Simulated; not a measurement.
# CH₇BFPSi: a spread of methods and bases

Aim: run CH₇BFPSi under a spread of inputs, and see what each costs and gives.

Computed with an electronic-structure code, Gaussian basis. Level: the settings change from run to run.

## Step 1: The geometry

The structure was relaxed beforehand with PBE0-D4 in a triple-zeta def2 set.

SMILES `BP[SiH](C)F`, 12 atoms, charge 0, spin multiplicity 1.

Atoms are counted from 1 here; the program's logs count them from 0.

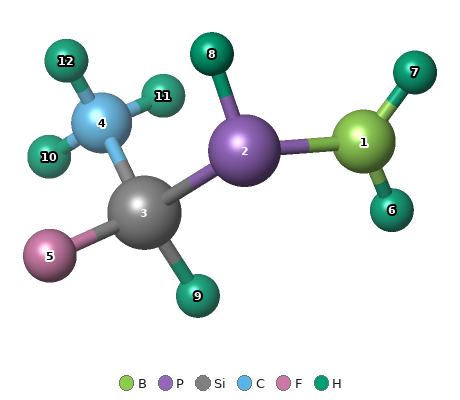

The structure; boron green, phosphorus purple, silicon grey, carbon blue, fluorine pink, hydrogen teal; atoms are numbered from 1 in the order of the file.

## Step 2: CAM-B3LYP/cc-pVTZ

Set apart from the defaults: D3(BJ) with three-body dispersion.

File in.yaml:

```yaml
crystal:
  periodic: [false, false, false]
  atoms:
    - {symbol: B, position_ang: [-1.023343, 1.654377, 1.346053]}
    - {symbol: P, position_ang: [0.620775, 0.818041, 1.374062]}
    - {symbol: Si, position_ang: [0.889388, 0.032663, -0.693524]}
    - {symbol: C, position_ang: [-0.056814, -1.523119, -1.041702]}
    - {symbol: F, position_ang: [2.445279, -0.285791, -0.921472]}
    - {symbol: H, position_ang: [-1.270023, 2.389977, 0.438120]}
    - {symbol: H, position_ang: [-1.767244, 1.558624, 2.273511]}
    - {symbol: H, position_ang: [0.480604, -0.321576, 2.196441]}
    - {symbol: H, position_ang: [0.520611, 1.150606, -1.595315]}
    - {symbol: H, position_ang: [0.170497, -1.891149, -2.045490]}
    - {symbol: H, position_ang: [-1.130487, -1.332768, -0.974075]}
    - {symbol: H, position_ang: [0.197754, -2.304987, -0.322708]}
basis:
  gaussian: {orbitals: cc-pVTZ}
hamiltonian: {xc: {name: CAM-B3LYP}, dispersion: d3bjatm}
output: {forces: true}
```

The run is started by

```console
$ dft run in.yaml --threads 4 --pin off --events-out ev --progress --plain --max-ram 10444MiB
```

The program printed:

```text
Functional definition: CAM-B3LYP
  name "CAM-B3LYP"
  cite "Yanai, Tew & Handy, Chem. Phys. Lett. 393, 51 (2004) doi:10.1016/j.cplett.2004.06.011"
  cite "Iikura, Tsuneda, Yanai & Hirao, J. Chem. Phys. 115, 3540 (2001) doi:10.1063/1.1383587"
  cite "Becke, Phys. Rev. A 38, 3098 (1988) doi:10.1103/PhysRevA.38.3098"
  cite "Lee, Yang & Parr, Phys. Rev. B 37, 785 (1988) doi:10.1103/PhysRevB.37.785"
  cite "Vosko, Wilk & Nusair, Can. J. Phys. 58, 1200 (1980) doi:10.1139/p80-159"
  parameter alpha = 0.19
  parameter beta = 0.46
  parameter omega = 0.33/bohr
  parameter ac = 0.81
  # Exact exchange under (alpha + beta erf(omega r))/r, Becke's under what is left of 1/r.
  exchange = (1 - alpha - beta)*b88_x + beta*b88_x_sr(omega) + alpha*exact_x + beta*exact_x_lr(omega)
  correlation = (1 - ac)*vwn5_c + ac*lyp_c
1494 factors; their error is unknown
379 factors; integrals over basis functions are off by at most 1.4e-5 eV
mean field evaluation 1: about -21708.0926 eV, gradient 5.2e1 eV
mean field evaluation 2: about -21708.3810 eV, gradient 5.3e1 eV
mean field evaluation 4: about -21713.3678 eV, gradient 2.2e0 eV
mean field evaluation 8: about -21713.3795 eV, gradient 2.7e-2 eV
mean field evaluation 16: about -21713.4409 eV, gradient 9.3e-5 eV
mean field -21713.44090816 eV, -797.9542354759 hartree, gradient 4.0e-5 eV, S^2 0.000000; 0 other end points of the search recorded, 0 dependent functions left out
the calculation of the forces begins
reference -21713.44105331 eV, -797.9542408102 hartree; 28, 28 occupied and 228, 228 virtual orbitals, 1494 factors
Total energy: -21713.68451337 eV, -797.9631878022 hartree
Atom 0 at    -1.023343     1.654377     1.346053 Å, force    -0.112697     0.098072     0.039488 eV/Å
Atom 1 at     0.620775     0.818041     1.374062 Å, force    -0.010401    -0.054782     0.087589 eV/Å
Atom 2 at     0.889388     0.032663    -0.693524 Å, force    -0.240803     0.148936    -0.058838 eV/Å
Atom 3 at    -0.056814    -1.523119    -1.041702 Å, force    -0.044281    -0.087996    -0.035230 eV/Å
Atom 4 at     2.445279    -0.285791    -0.921472 Å, force     0.241665    -0.054654    -0.029907 eV/Å
Atom 5 at    -1.270023     2.389977     0.438120 Å, force     0.013593    -0.110119     0.128515 eV/Å
Atom 6 at    -1.767244     1.558624     2.273511 Å, force     0.090867     0.024447    -0.140760 eV/Å
Atom 7 at     0.480604    -0.321576     2.196441 Å, force     0.004755     0.065951    -0.052427 eV/Å
Atom 8 at     0.520611     1.150606    -1.595315 Å, force     0.029483    -0.081877     0.045767 eV/Å
Atom 9 at     0.170497    -1.891149    -2.045490 Å, force    -0.034929     0.022123     0.099033 eV/Å
Atom 10 at    -1.130487    -1.332768    -0.974075 Å, force     0.093314    -0.037165    -0.011838 eV/Å
Atom 11 at     0.197754    -2.304987    -0.322708 Å, force    -0.030567     0.067064    -0.071394 eV/Å
Dipole moment:    -0.280408    -0.268461    -0.061325 e Å
```

It took 5.5 s on 4 threads of Intel Xeon at 2.60GHz, shared host; peak memory 0.93 GiB.

Largest force 0.289 eV/Å, dipole 1.89 D.

## Step 3: r2SCAN0/cc-pVDZ

Options: atoms shaken by 0.03 Å.

File in.yaml:

```yaml
crystal:
  periodic: [false, false, false]
  atoms:
    - {symbol: B, position_ang: [-1.053424, 1.644159, 1.405632]}
    - {symbol: P, position_ang: [0.609900, 0.761029, 1.379411]}
    - {symbol: Si, position_ang: [0.924551, 0.046890, -0.768774]}
    - {symbol: C, position_ang: [-0.027166, -1.519393, -0.968425]}
    - {symbol: F, position_ang: [2.444923, -0.311888, -0.947787]}
    - {symbol: H, position_ang: [-1.295289, 2.376991, 0.446073]}
    - {symbol: H, position_ang: [-1.778516, 1.577959, 2.230280]}
    - {symbol: H, position_ang: [0.466837, -0.327411, 2.211466]}
    - {symbol: H, position_ang: [0.500650, 1.141029, -1.583853]}
    - {symbol: H, position_ang: [0.196062, -1.915137, -2.024714]}
    - {symbol: H, position_ang: [-1.160773, -1.361948, -0.946230]}
    - {symbol: H, position_ang: [0.217951, -2.222614, -0.314154]}
basis:
  gaussian: {orbitals: cc-pVDZ}
hamiltonian: {xc: {name: r2SCAN0}}
output: {forces: true}
```

The command is unchanged.

The program printed:

```text
Functional definition: r2SCAN0
  name "r2SCAN0"
  cite "Bursch, Neugebauer, Ehlert & Grimme, J. Chem. Phys. 156, 134105 (2022) doi:10.1063/5.0086040"
  cite "Furness, Kaplan, Ning, Perdew & Sun, J. Phys. Chem. Lett. 11, 8208 (2020) doi:10.1021/acs.jpclett.0c02405"
  cite "Furness, Kaplan, Ning, Perdew & Sun, J. Phys. Chem. Lett. 11, 9248 (2020) doi:10.1021/acs.jpclett.0c03077"
  parent r2scan
  parameter a = 0.25
  parameter k0 = 0.174
  parameter k1 = 0.065
  parameter a1 = 4.9479
  exchange = (1 - a)*r2scan_x(k0 = k0, k1 = k1, a1 = a1) + a*exact_x
  correlation = r2scan_c
1066 factors; integrals over basis functions are off by at most 1.0e-3 eV
mean field evaluation 1: about -21701.9620 eV, gradient 4.7e1 eV
mean field evaluation 2: about -21701.4068 eV, gradient 4.9e1 eV
mean field evaluation 4: about -21707.0025 eV, gradient 1.8e0 eV
mean field evaluation 8: about -21707.2393 eV, gradient 3.0e-1 eV
mean field evaluation 16: about -21707.2396 eV, gradient 7.6e-5 eV
mean field -21707.23964604 eV, -797.7263432964 hartree, gradient 7.7e-5 eV, S^2 0.000000; 0 other end points of the search recorded, 0 dependent functions left out
the calculation of the forces begins
reference -21707.23965489 eV, -797.7263436216 hartree; 28, 28 occupied and 85, 85 virtual orbitals, 1066 factors
Total energy: -21707.23965489 eV, -797.7263436216 hartree
Atom 0 at    -1.053424     1.644159     1.405632 Å, force     2.377927     0.264007    -3.172520 eV/Å
Atom 1 at     0.609900     0.761029     1.379411 Å, force    -0.384202     1.363061    -0.737375 eV/Å
Atom 2 at     0.924551     0.046890    -0.768774 Å, force    -2.665809    -0.277730     2.343909 eV/Å
Atom 3 at    -0.027166    -1.519393    -0.968425 Å, force    -2.519790     2.805099    -5.236122 eV/Å
Atom 4 at     2.444923    -0.311888    -0.947787 Å, force     2.621060    -0.404196    -0.517789 eV/Å
Atom 5 at    -1.295289     2.376991     0.446073 Å, force     0.179220    -0.312505     0.500634 eV/Å
Atom 6 at    -1.778516     1.577959     2.230280 Å, force    -1.908930    -0.257961     2.480184 eV/Å
Atom 7 at     0.466837    -0.327411     2.211466 Å, force    -0.032200    -0.908645     0.439648 eV/Å
Atom 8 at     0.500650     1.141029    -1.583853 Å, force    -0.140585     0.838499    -0.809585 eV/Å
Atom 9 at     0.196062    -1.915137    -2.024714 Å, force    -0.274682     0.336018     1.329847 eV/Å
Atom 10 at    -1.160773    -1.361948    -0.946230 Å, force     1.479219    -0.038182     0.089578 eV/Å
Atom 11 at     0.217951    -2.222614    -0.314154 Å, force     1.268774    -3.407465     3.289591 eV/Å
Dipole moment:    -0.253172    -0.301281    -0.197718 e Å
```

It took 2.6 s on 4 threads of Intel Xeon at 2.60GHz, shared host; peak memory 0.28 GiB.

Largest force 6.453 eV/Å, dipole 2.12 D.

## Step 4: CAM-B3LYP/aug-cc-pVTZ

This run has charge +1, multiplicity 2, restricted open-shell orbitals, D3(BJ) with three-body dispersion.

File in.yaml:

```yaml
crystal:
  periodic: [false, false, false]
  atoms:
    - {symbol: B, position_ang: [-1.023343, 1.654377, 1.346053]}
    - {symbol: P, position_ang: [0.620775, 0.818041, 1.374062]}
    - {symbol: Si, position_ang: [0.889388, 0.032663, -0.693524]}
    - {symbol: C, position_ang: [-0.056814, -1.523119, -1.041702]}
    - {symbol: F, position_ang: [2.445279, -0.285791, -0.921472]}
    - {symbol: H, position_ang: [-1.270023, 2.389977, 0.438120]}
    - {symbol: H, position_ang: [-1.767244, 1.558624, 2.273511]}
    - {symbol: H, position_ang: [0.480604, -0.321576, 2.196441]}
    - {symbol: H, position_ang: [0.520611, 1.150606, -1.595315]}
    - {symbol: H, position_ang: [0.170497, -1.891149, -2.045490]}
    - {symbol: H, position_ang: [-1.130487, -1.332768, -0.974075]}
    - {symbol: H, position_ang: [0.197754, -2.304987, -0.322708]}
basis:
  gaussian: {orbitals: aug-cc-pVTZ}
total_charge: 1
magnetization: {spin_polarized: false, initial_magnetization: 1}
hamiltonian: {xc: {name: CAM-B3LYP}, dispersion: d3bjatm}
```

Same command.

The program printed:

```text
Functional definition: CAM-B3LYP
  name "CAM-B3LYP"
  cite "Yanai, Tew & Handy, Chem. Phys. Lett. 393, 51 (2004) doi:10.1016/j.cplett.2004.06.011"
  cite "Iikura, Tsuneda, Yanai & Hirao, J. Chem. Phys. 115, 3540 (2001) doi:10.1063/1.1383587"
  cite "Becke, Phys. Rev. A 38, 3098 (1988) doi:10.1103/PhysRevA.38.3098"
  cite "Lee, Yang & Parr, Phys. Rev. B 37, 785 (1988) doi:10.1103/PhysRevB.37.785"
  cite "Vosko, Wilk & Nusair, Can. J. Phys. 58, 1200 (1980) doi:10.1139/p80-159"
  parameter alpha = 0.19
  parameter beta = 0.46
  parameter omega = 0.33/bohr
  parameter ac = 0.81
  # Exact exchange under (alpha + beta erf(omega r))/r, Becke's under what is left of 1/r.
  exchange = (1 - alpha - beta)*b88_x + beta*b88_x_sr(omega) + alpha*exact_x + beta*exact_x_lr(omega)
  correlation = (1 - ac)*vwn5_c + ac*lyp_c
1772 factors; their error is unknown
697 factors; integrals over basis functions are off by at most 2.8e-5 eV
mean field evaluation 1: about -21692.2796 eV, gradient 8.0e1 eV
mean field evaluation 2: about -21673.5826 eV, gradient 1.2e2 eV
mean field evaluation 4: about -21703.7549 eV, gradient 8.2e0 eV
mean field evaluation 8: about -21703.9687 eV, gradient 1.5e-1 eV
mean field evaluation 16: about -21703.9969 eV, gradient 8.8e-4 eV
mean field evaluation 32: about -21691.9060 eV, gradient 6.5e1 eV
mean field -21703.99686851 eV, -797.6071734202 hartree, gradient 6.5e-5 eV, S^2 0.750000; 3 other end points of the search recorded, 0 dependent functions left out
reference -21703.99702684 eV, -797.6071792389 hartree; 28, 27 occupied and 371, 372 virtual orbitals, 1772 factors
Total energy: -21704.24048690 eV, -797.6161262309 hartree
```

Wall time 23 s (4 threads of Intel Xeon at 2.60GHz, shared host); peak memory 2 GiB.

## Step 5: wB97/6-31G

This run has density fitting with def2-universal-jkfit, a point charge of 2.00 e beside it.

in.yaml: that of step 4 with these lines changed.

```diff
@@ -16,5 +16,3 @@
 basis:
-  gaussian: {orbitals: aug-cc-pVTZ}
-total_charge: 1
-magnetization: {spin_polarized: false, initial_magnetization: 1}
-hamiltonian: {xc: {name: CAM-B3LYP}, dispersion: d3bjatm}
+  gaussian: {orbitals: 6-31G, fitting: {mean_field: def2-universal-jkfit}, point_charges: [{charge: 2.00, position_ang: [6.843, -0.841, 0.032]}]}
+hamiltonian: {xc: {name: wB97}}
```

Same command.

The program printed:

```text
Functional definition: wB97
  name "wB97"
  cite "Chai & Head-Gordon, J. Chem. Phys. 128, 084106 (2008) doi:10.1063/1.2834918"
  cite "Becke, J. Chem. Phys. 107, 8554 (1997) doi:10.1063/1.475007"
  parameter omega = 0.4/bohr
  parameter cx1 = 1.13116
  parameter cx2 = -2.74915
  parameter cx3 = 12.0900
  parameter cx4 = -5.71642
  parameter css1 = -2.55352
  parameter css2 = 11.8926
  parameter css3 = -26.9452
  parameter css4 = 17.0927
  parameter cos1 = 3.99051
  parameter cos2 = -17.0066
  parameter cos3 = 1.07292
  parameter cos4 = 8.88211
  # The coefficients of nought are those of the uniform gas.
  exchange = spin_sum(e_x_unif_sr(omega)*poly(b97_u_x, 1, cx1, cx2, cx3, cx4)) + exact_x_lr(omega)
  correlation = spin_sum(e_c_pw_same_spin*poly(b97_u_same, 1, css1, css2, css3, css4))
      + integral(e_c_pw_opposite_spin*poly(b97_u_opposite, 1, cos1, cos2, cos3, cos4))
609 factors; integrals over basis functions are off by at most 7.6e-2 eV
609 factors; integrals over basis functions are off by at most 7.3e-7 eV
mean field evaluation 1: about -21704.6587 eV, gradient 3.6e1 eV
mean field evaluation 2: about -21705.6798 eV, gradient 3.5e1 eV
mean field evaluation 4: about -21707.4471 eV, gradient 1.4e0 eV
mean field evaluation 8: about -21707.4558 eV, gradient 2.2e-2 eV
mean field -21707.45577205 eV, -797.7342857809 hartree, gradient 2.6e-5 eV, S^2 0.000000; 0 other end points of the search recorded, 0 dependent functions left out
reference -21707.45576251 eV, -797.7342854302 hartree; 28, 28 occupied and 39, 39 virtual orbitals, 609 factors
Total energy: -21707.45576251 eV, -797.7342854302 hartree
```

Wall time 1.6 s (4 threads of Intel Xeon at 2.60GHz, shared host).

## Step 6: rPW86-PBE/6-31++G**

Options: coordinates scaled by 0.92, a grid of angular degree 47.

File in.yaml:

```yaml
crystal:
  periodic: [false, false, false]
  atoms:
    - {symbol: B, position_ang: [-0.941476, 1.522027, 1.238369]}
    - {symbol: P, position_ang: [0.571113, 0.752598, 1.264137]}
    - {symbol: Si, position_ang: [0.818237, 0.030050, -0.638042]}
    - {symbol: C, position_ang: [-0.052268, -1.401270, -0.958366]}
    - {symbol: F, position_ang: [2.249657, -0.262928, -0.847755]}
    - {symbol: H, position_ang: [-1.168421, 2.198779, 0.403070]}
    - {symbol: H, position_ang: [-1.625864, 1.433934, 2.091630]}
    - {symbol: H, position_ang: [0.442156, -0.295850, 2.020726]}
    - {symbol: H, position_ang: [0.478963, 1.058558, -1.467689]}
    - {symbol: H, position_ang: [0.156857, -1.739857, -1.881851]}
    - {symbol: H, position_ang: [-1.040048, -1.226147, -0.896149]}
    - {symbol: H, position_ang: [0.181933, -2.120588, -0.296891]}
basis:
  gaussian: {orbitals: "6-31++G**", final_grid: {core_spheres: 20, valence_spheres: 16, degree: 47}}
hamiltonian: {xc: {name: rPW86-PBE}}
```

The command is unchanged.

The program printed:

```text
Functional definition: rPW86-PBE
  name "rPW86-PBE"
  cite "Murray, Lee & Langreth, J. Chem. Theory Comput. 5, 2754 (2009) doi:10.1021/ct900365q"
  cite "Perdew, Burke & Ernzerhof, Phys. Rev. Lett. 77, 3865 (1996) doi:10.1103/PhysRevLett.77.3865"
  parent pbe
  exchange = rpw86_x
  correlation = pbe_c
1434 factors; their error is unknown
mean field evaluation 1: about -21716.5426 eV, gradient 8.6e1 eV
mean field evaluation 2: about -21694.9056 eV, gradient 1.2e2 eV
mean field evaluation 4: about -21734.6505 eV, gradient 9.3e0 eV
mean field evaluation 8: about -21734.9092 eV, gradient 1.8e-1 eV
mean field evaluation 16: about -21734.8493 eV, gradient 1.9e-4 eV
mean field -21734.84928093 eV, -798.7409786642 hartree, gradient 3.9e-5 eV, S^2 0.000000; 0 other end points of the search recorded, 0 dependent functions left out
reference -21734.84948643 eV, -798.7409862161 hartree; 28, 28 occupied and 117, 117 virtual orbitals, 1434 factors
Total energy: -21734.84948643 eV, -798.7409862161 hartree
```

Wall time 2.6 s (4 threads of Intel Xeon at 2.60GHz, shared host).

## Step 7: SPW92/def2-mTZVPP

File in.yaml:

```yaml
crystal:
  periodic: [false, false, false]
  atoms:
    - {symbol: B, position_ang: [-1.023343, 1.654377, 1.346053]}
    - {symbol: P, position_ang: [0.620775, 0.818041, 1.374062]}
    - {symbol: Si, position_ang: [0.889388, 0.032663, -0.693524]}
    - {symbol: C, position_ang: [-0.056814, -1.523119, -1.041702]}
    - {symbol: F, position_ang: [2.445279, -0.285791, -0.921472]}
    - {symbol: H, position_ang: [-1.270023, 2.389977, 0.438120]}
    - {symbol: H, position_ang: [-1.767244, 1.558624, 2.273511]}
    - {symbol: H, position_ang: [0.480604, -0.321576, 2.196441]}
    - {symbol: H, position_ang: [0.520611, 1.150606, -1.595315]}
    - {symbol: H, position_ang: [0.170497, -1.891149, -2.045490]}
    - {symbol: H, position_ang: [-1.130487, -1.332768, -0.974075]}
    - {symbol: H, position_ang: [0.197754, -2.304987, -0.322708]}
basis:
  gaussian: {orbitals: def2-mTZVPP}
hamiltonian: {xc: {name: SPW92}}
```

The command is unchanged.

The program printed:

```text
Functional definition: SPW92
  name "SPW92"
  cite "Dirac, Proc. Camb. Phil. Soc. 26, 376 (1930) doi:10.1017/S0305004100016108"
  cite "Slater, Phys. Rev. 81, 385 (1951) doi:10.1103/PhysRev.81.385"
  cite "Perdew & Wang, Phys. Rev. B 45, 13244 (1992) doi:10.1103/PhysRevB.45.13244"
  exchange = slater_x
  correlation = pw_c
1407 factors; their error is unknown
mean field evaluation 1: about -21600.8320 eV, gradient 7.1e1 eV
mean field evaluation 2: about -21583.9534 eV, gradient 1.0e2 eV
mean field evaluation 4: about -21612.0114 eV, gradient 9.9e0 eV
mean field evaluation 8: about -21612.2543 eV, gradient 2.5e-1 eV
mean field evaluation 16: about -21612.2308 eV, gradient 3.4e-4 eV
mean field -21612.23084574 eV, -794.2348342849 hartree, gradient 3.1e-5 eV, S^2 0.000000; 0 other end points of the search recorded, 0 dependent functions left out
reference -21612.23089199 eV, -794.2348359842 hartree; 28, 28 occupied and 123, 123 virtual orbitals, 1407 factors
Total energy: -21612.23089199 eV, -794.2348359842 hartree
```

It took 0.9 s on 4 threads of Intel Xeon at 2.60GHz, shared host.

## Step 8: wB97/ANO-RCC-VTZP

Set apart from the defaults: atoms shaken by 0.03 Å, the search for lower states set to full.

File in.yaml:

```yaml
crystal:
  periodic: [false, false, false]
  atoms:
    - {symbol: B, position_ang: [-1.055035, 1.682667, 1.378325]}
    - {symbol: P, position_ang: [0.612135, 0.803100, 1.365374]}
    - {symbol: Si, position_ang: [0.889131, 0.012636, -0.665926]}
    - {symbol: C, position_ang: [-0.022991, -1.516619, -1.038068]}
    - {symbol: F, position_ang: [2.512453, -0.282120, -0.896339]}
    - {symbol: H, position_ang: [-1.284406, 2.372038, 0.405972]}
    - {symbol: H, position_ang: [-1.734298, 1.515982, 2.253788]}
    - {symbol: H, position_ang: [0.447834, -0.297622, 2.179159]}
    - {symbol: H, position_ang: [0.499333, 1.161202, -1.607481]}
    - {symbol: H, position_ang: [0.175897, -1.919696, -2.054684]}
    - {symbol: H, position_ang: [-1.147932, -1.320388, -0.978226]}
    - {symbol: H, position_ang: [0.167418, -2.304533, -0.311044]}
basis:
  gaussian: {orbitals: ANO-RCC-VTZP}
hamiltonian: {xc: {name: wB97}}
scf: {lower_state_search: full}
output: {forces: true}
```

The command is unchanged.

The program printed:

```text
Functional definition: wB97
  name "wB97"
  cite "Chai & Head-Gordon, J. Chem. Phys. 128, 084106 (2008) doi:10.1063/1.2834918"
  cite "Becke, J. Chem. Phys. 107, 8554 (1997) doi:10.1063/1.475007"
  parameter omega = 0.4/bohr
  parameter cx1 = 1.13116
  parameter cx2 = -2.74915
  parameter cx3 = 12.0900
  parameter cx4 = -5.71642
  parameter css1 = -2.55352
  parameter css2 = 11.8926
  parameter css3 = -26.9452
  parameter css4 = 17.0927
  parameter cos1 = 3.99051
  parameter cos2 = -17.0066
  parameter cos3 = 1.07292
  parameter cos4 = 8.88211
  # The coefficients of nought are those of the uniform gas.
  exchange = spin_sum(e_x_unif_sr(omega)*poly(b97_u_x, 1, cx1, cx2, cx3, cx4)) + exact_x_lr(omega)
  correlation = spin_sum(e_c_pw_same_spin*poly(b97_u_same, 1, css1, css2, css3, css4))
      + integral(e_c_pw_opposite_spin*poly(b97_u_opposite, 1, cos1, cos2, cos3, cos4))
1787 factors; their error is unknown
682 factors; integrals over basis functions are off by at most 3.1e-5 eV
mean field evaluation 1: about -21752.5439 eV, gradient 4.2e1 eV
mean field evaluation 2: about -21753.7736 eV, gradient 4.1e1 eV
mean field evaluation 4: about -21756.1518 eV, gradient 2.0e0 eV
mean field evaluation 8: about -21756.1684 eV, gradient 1.3e-1 eV
mean field evaluation 16: about -21756.1128 eV, gradient 2.7e-4 eV
mean field -21756.11281004 eV, -799.5223989462 hartree, gradient 8.8e-5 eV, S^2 0.000000; 0 other end points of the search recorded, 0 dependent functions left out
the calculation of the forces begins
reference -21756.11279258 eV, -799.5223983043 hartree; 28, 28 occupied and 228, 228 virtual orbitals, 1787 factors
Total energy: -21756.11279258 eV, -799.5223983043 hartree
Relativity: scalar
Atom 0 at    -1.055035     1.682667     1.378325 Å, force     1.823829    -0.173794    -2.276433 eV/Å
Atom 1 at     0.612135     0.803100     1.365374 Å, force    -0.290770     0.918713     0.022890 eV/Å
Atom 2 at     0.889131     0.012636    -0.665926 Å, force     1.119775     1.051650    -0.910560 eV/Å
Atom 3 at    -0.022991    -1.516619    -1.038068 Å, force    -1.854015    -0.690420    -0.605754 eV/Å
Atom 4 at     2.512453    -0.282120    -0.896339 Å, force    -1.195753     0.174004     0.184744 eV/Å
Atom 5 at    -1.284406     2.372038     0.405972 Å, force    -0.080965    -0.093985     0.527279 eV/Å
Atom 6 at    -1.734298     1.515982     2.253788 Å, force    -1.339211    -0.028270     1.597759 eV/Å
Atom 7 at     0.447834    -0.297622     2.179159 Å, force    -0.051589    -0.582855     0.371745 eV/Å
Atom 8 at     0.499333     1.161202    -1.607481 Å, force     0.279869    -0.678080     0.546307 eV/Å
Atom 9 at     0.175897    -1.919696    -2.054684 Å, force     0.000976     0.293367     0.595933 eV/Å
Atom 10 at    -1.147932    -1.320388    -0.978226 Å, force     1.428817    -0.104961    -0.101734 eV/Å
Atom 11 at     0.167418    -2.304533    -0.311044 Å, force     0.159036    -0.085370     0.047824 eV/Å
Dipole moment:    -0.455667    -0.251793     0.020361 e Å
```

It took 20 s on 4 threads of Intel Xeon at 2.60GHz, shared host; peak memory 0.99 GiB.

Largest force 2.922 eV/Å, dipole 2.50 D.

[end of part 1 of 2]
